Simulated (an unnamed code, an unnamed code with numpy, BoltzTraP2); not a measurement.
# AgI: Seebeck coefficient, 300 K against p-type doping, fitted and tested on a withheld row

System: AgI, 2 Ag and 2 I in the cell, space group P4/nmm. Cell as run: a = 4.580, b = 4.580, c = 6.000 Å, angles 90.0, 90.0, 90.0°, 4 atoms. From the study “AgI: band edges, effective masses and transport”.

Method: DFT LDA, scalar-relativistic, plane waves, PAW (unnamed code). Settings shared by all rows: cutoff 420 eV, Gaussian occupations. Semilocal functionals usually give gaps that are too small, and light masses that are too light along with them. Spin–orbit coupling is left out, which can shift and split bands of the heavier elements. The cell is held at the given size, where this functional leaves a pressure of -1.8 GPa; gaps, masses and elastic constants belong to that cell.

Boltzmann transport in rigid bands with a constant relaxation time, without phonon drag. Mean of the diagonal.

Results; the value marked ? is withheld:

```csv
p-type doping (cm⁻³),"Seebeck coefficient, 300 K (μV/K)"
1.000e17,?
1.000e18,542.1
3.000e18,447.7
1.000e19,345.0
3.000e19,253.4
1.000e20,160.8
3.000e20,96.0
1.000e21,64.5
```

What Seebeck coefficient, 300 K should the row at p-type doping = 1.000e17 cm⁻³ hold? Fit a suitable law to the other rows.

**Law.** For a non-degenerate semiconductor the Seebeck coefficient moves by (k/e) ln 10 = 198 μV/K for each decade of carriers, a straight line in log10 n. Only rows with |S| over 200 μV/K (a picked bound, near the onset of degeneracy) and past any maximum of |S| are used. In symbols, S = c0 + c1 log10 n, with Seebeck coefficient, 300 K in μV/K.

**Fit.** Least squares on 4 rows: the means are 18.7385 for log10 n and 397.05 for the value; the sums about the means are Sxx = 1.22753 and Sxy = -240.061. So c1 = Sxy/Sxx = -195.564 and c0 = 397.05 − c1 × 18.7385 = 4061.63.

```csv
p-type doping (cm⁻³),log10 n,computed,fit,computed − fit
1.000e18,18,542.1,541.48,0.62
3.000e18,18.477,447.7,448.19,-0.49
1.000e19,19,345.0,345.91,-0.91
3.000e19,19.477,253.4,252.63,0.77
```

The slope is -196 μV/K a decade, 99 % of the non-degenerate 198.

**Prediction.** At p-type doping = 1.000e17 cm⁻³, log10 n = 17, so the law predicts 737.04 μV/K. The computed value is 740.4 μV/K, 3.36 above the prediction (0.5 % of it). The row lies beyond the fitted rows, so this is an extrapolation. The miss is 4.7 times the rms residual of the fit, 0.72.

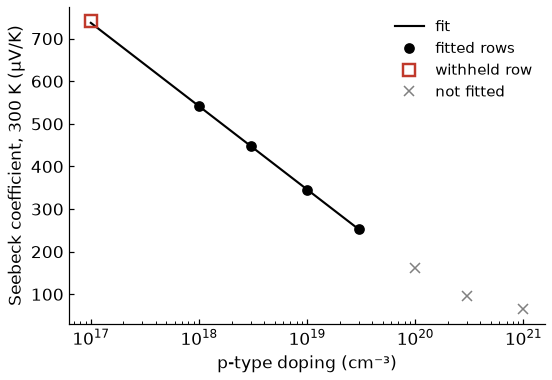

The rows, the fitted law and the withheld row.

Wall times in the study that this comes from, which may hold more runs than are used here (unnamed code, LDA, AgI, 4 atoms, cutoff 420 eV), all on 2 threads of Arm Neoverse V2, shared host:

| run | k-mesh | dense mesh | wall time |
| --- | --- | --- | --- |
| SCF | 4×4×4 | – | 2.8 s |
| relaxation of atoms | 6×6×6 | – | 28 s |
| SCF, dense-mesh levels and bands, from a saved state | 6×6×6 | 12×12×10 | 23 s |
| SCF and states at listed k-points, from a saved state | 6×6×6 | – | 14 s |

[Launcher and loader lines and one remark on files are left out of these logs.]

[Logs are printed without paths, hosts, clocks, repeated set-up lines and the standing remarks that a program may print on its own settings, such as how far it seeks lower states.]

[Hosts, paths, dates, database ids (printed as entryN), source tags and the programs' standing remarks are cut or masked in the printed files.]
